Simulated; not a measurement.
# Single-point calculation, with input and output: Al

- system: Al (Fm-3m, 1 atom in the cell)
- method: DFT PBE, scalar-relativistic, plane waves, PAW, no spin polarisation

The structure derives from a Materials Project entry. Figures and captions count atoms from 1; the log counts them from 0 in places.

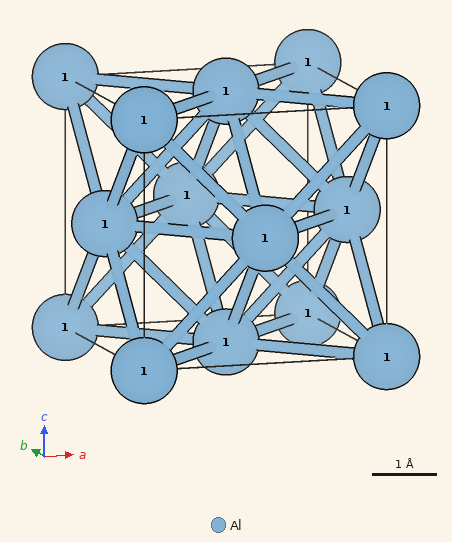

**Figure 1.** The input geometry (ball-and-stick view of the cell 4 times as large as that of the calculation, set on its symmetry axes, seen slightly off an axis; atoms are numbered from 1 in the order of the input). Near neighbours in the crystal (not all of them lie inside the picture): Al has 12 Al at 2.86 Å.

The input:
```yaml
crystal:
  lattice:
    - [0.0, 2.01946485, 2.01946485]
    - [2.01946485, 0.0, 2.01946485]
    - [2.01946485, 2.01946485, 0.0]
  atoms:
    - { symbol: Al, position: [0.0, 0.0, 0.0] }
basis:
  ecutwfc: 420
kpoints:
  mp_grid: { grid: [8, 8, 8] }
hamiltonian:
  xc: pbe
scf:
  occupations: { method: gaussian, width: 0.1 }
output:
  forces: true
  stress: true
  eigenvalues: true
```

Command:
```bash
dft run input.yaml --threads 4 --pin off --max-ram 8192MiB --backend cpu --events-out ev --progress --plain --runs-dir out
```

The program's output:
```
Engine: dft, x86_64-unknown-linux-gnu
Pseudopotentials: kind: paw
Pseudopotential: Al, paw, valence charge 3, recommended cutoff 420 eV (normal), Al.paw
Functional definition: PBE
  parameter kappa = 0.804
  parameter beta = 0.06672455060314922
  exchange = pbe_x(kappa = kappa, mu = beta*pi^2/3)
  correlation = pbe_c(beta = beta)
Crystal: 1 atoms, lattice volume = 16.472 Å³
Basis set: ecut = 420 eV, 331 PW (Γ), exchange–correlation on 40×40×40 points (8 copies of the dense FFT grid, shifted against one another)
Bands: 6, of which v1, the nominal top of the filled ones, is band 2 counted from 1 (1 counted from 0)
Symmetry: 48 space group operations
Space group: Fm-3m (ITA 225), of the structure as read, at distance tolerance 2.5e-5 Å
k-points: 29 of 512
Non-local potential: Al, projectors of the file, l = 0: 2, l = 1: 2, l = 2: 1
PAW form: soft (Blöchl's): semilocal exchange-correlation on the pseudo side does not see the compensation charge
PAW one-centre angular grid: Al, 110 points (default); XC on 64 Gauss nodes
Initial density: superposition of atomic densities (neutral atoms: chi_scale 0, normalization atom), corrected by the library's trained network
Initial wavefunctions: pseudopotential atomic-orbital guess
Functional: x = pbe(κ = 0.804, μ = 0.2195149727645171), c = pbe(β = 0.06672455060314922)
SCF iter   1: F=—  HF=-537.498033 eV  |F-HF|=—  |Δ(HF+E_count)|=         —  Δρ=1.01e-3  dr2=1.48e-4  ethr=1.77e-3  ⟨swp⟩=4.9  Hψ=1487  notcnv=0
preconditioner: auto → none  [insulator: Δε(μ)=0.460 eV  Ē_g=13.225 eV  σ=0.100 eV  W_gap=0.86  n_scr=0 (ndim 8)  ℏωp=15.8 eV  f_vac=0.000  D(μ)=0.63/eV (n_scr^D=0)  ε∞_Penn≈2.4]
SCF iter   2: F=—  HF=-537.498039 eV  |F-HF|=—  |Δ(HF+E_count)|=   5.93e-6  Δρ=4.73e-4  dr2=3.05e-5  ethr=4.93e-6  ⟨swp⟩=1.3  Hψ=415  notcnv=0
SCF iter   3: F=—  HF=-537.498070 eV  |F-HF|=—  |Δ(HF+E_count)|=   3.15e-5  Δρ=2.29e-5  dr2=6.75e-8  ethr=1.02e-6  ⟨swp⟩=1.0  Hψ=160  notcnv=0
iter 4 did not close the SCF: its close was put off for the readings that it lacked (scf_convergence_deferred on its scf_iter line)
SCF iter   4: F=-537.498070 eV  HF=-537.498070 eV  |F-HF|=6.48e-12  |Δ(HF+E_count)|=   1.75e-8  Δρ=6.69e-7  dr2=2.32e-11  ethr=2.25e-9  ⟨swp⟩=1.2  Hψ=166  notcnv=0
iter 5 did not close the SCF: its close was put off for the readings that it lacked (scf_convergence_deferred on its scf_iter line)
SCF iter   5: F=-537.498070 eV  HF=-537.498070 eV  |F-HF|=3.41e-13  |Δ(HF+E_count)|=  2.21e-11  Δρ=7.81e-8  dr2=9.81e-13  ethr=1.00e-12  ⟨swp⟩=2.1  Hψ=204  notcnv=0
SCF iter   6: F=-537.498070 eV  HF=-537.498070 eV  |F-HF|=1.14e-13  |Δ(HF+E_count)|=  1.14e-13  Δρ=1.74e-8  dr2=5.44e-14  ethr=1.00e-12  ⟨swp⟩=2.2  Hψ=592  notcnv=0
SCF 1 converged in 6 iterations: F = -537.498070 eV  dr2 = 5.44e-14
  greatest PAW one-centre occupation: 0.445 electrons in one spin orbital (limit 2), on the Al atom at site 0 (counted from 0), in its partial waves of l = 0
```

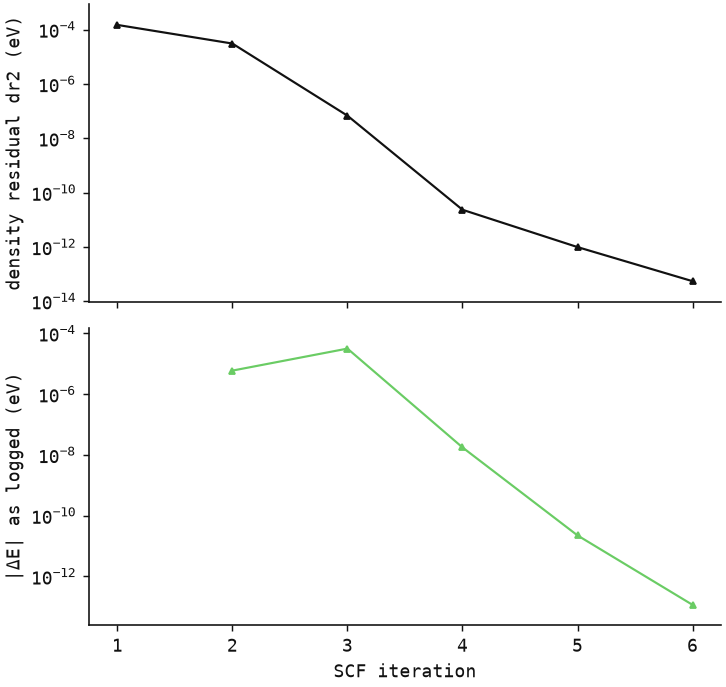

**Figure 2.** Convergence of the self-consistent field: density residual dr2 and size of the energy change against the SCF iteration. The residual falls at every step.

```
SCF converged after 6 iterations
Free energy (F): -537.498070 eV
Harris-Foulkes:  -537.498070 eV  (|F-HF|=1.14e-13)
Internal energy: -537.494939 eV  (E = F + TS)
E sigma→0 (E₀):  -537.496504 eV
Entropy (-TS):   -0.003131 eV (-3.131 meV/atom)
Fermi energy:    8.019433 eV
--- Per-component energies (eV) ---
  E_band       = 10.619462
  E_kinetic    = 22.816218
  E_local      = 9.908362  (includes V_loc(G=0)·N_el)
  E_nonlocal   = 10.315805
  E_hartree    = 0.109131
  E_xc         = -39.744370
  E_vxc        = -28.974286  (∫ρ·V_xc dr)
  E_paw        = -467.343033  (= ΣΔE_a)
  E_vpaw       = -3.664895  (= ΣTr[D̂ρ^β])
  E_aug_tail   = -0.000002  (compensation charges beyond the density's cutoff)
  E_ewald      = -73.557049
  E_smearing   = -0.003131  (= −TS)
  E_closure    = 0.000000  (closes the sum)
  Σ components = -537.498070   (vs F -537.498070, Δ=0.00e0)
--- Forces (eV/Å), atoms counted from 1 ---
  atom   1  Al    -0.00000000     0.00000000     0.00000000
  max |Σ_I F_I| component: 2.44e-33 eV/Å
--- Stress (GPa, compression-positive) ---
        0.219886      -0.000000       0.000000
       -0.000000       0.219886       0.000000
        0.000000       0.000000       0.219886
  P = ⅓ Tr σ = 0.2199 GPa (2.199 kbar)
--- Band table (eV; the first three rows and the last of 29) ---
  k-point 0: bands = ["-3.1755", "20.4952", "20.4952", "20.4952", "22.1024", "22.1024"]
  k-point 1: bands = ["-2.7510", "16.2617", "19.5989", "19.5989", "22.6851", "23.5905"]
  k-point 2: bands = ["-1.4850", "11.3987", "18.8500", "18.8500", "22.3158", "22.6648"]
  k-point 28: bands = ["7.1164", "7.1164", "8.1239", "9.0824", "23.7287", "23.7287"]
```

Summary:

| quantity | value |
| --- | --- |
| outcome | converged |
| space group (tolerance 0.01 Å) | Fm-3m (225) |
| electrons treated | 3 |
| free energy | −537.4981 eV |
| Fermi energy | 8.019 eV |
| gap on the k-point mesh | none (metallic) |
| pressure | 0.22 GPa |
| largest force (length of the vector) | under 0.001 eV/Å |
| hardware | 4 threads of AMD EPYC (Zen 3), 189 GiB of memory available, shared host |
| peak memory | 0.27 GiB |

Run time: the PBE single point behind this took 0.49 s (wall time) on 4 threads of AMD EPYC (Zen 3). The machine was shared with other jobs. The program was a development build.
